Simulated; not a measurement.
# How the atoms sit in CaLa₂S₄

CaLa₂S₄, tetragonal, space group I4̄2d (No. 122), with a = 8.547 Å and c = 8.593 Å. This is the relaxed structure, by PBEsol.

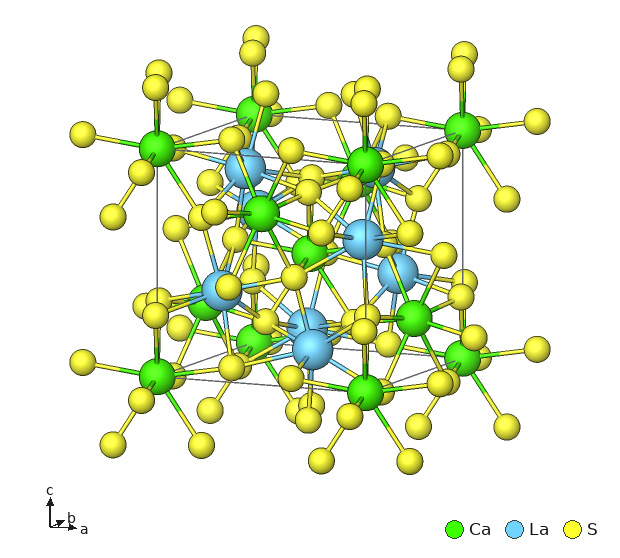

The frame is the conventional cell. Atoms beyond the cell are drawn where they complete the neighbours of those inside.

**How many S atoms surround each Ca, and how far away?** Eight S, four at 2.86 Å and four at 3.06 Å.

**How many S atoms surround each La, and how far away?** Eight S, four at 2.88–2.89 Å and four at 3.01–3.09 Å.

The structure is taken as given: this run doesn't tell whether it is the form that the compound takes at room conditions.

Cost of the run (cell relaxation, PBEsol, CaLa2S4, 14 atoms, k-mesh 5×5×5, cutoff 420 eV): 4.1 min of wall time on 1 thread of Arm Neoverse V2, shared host.
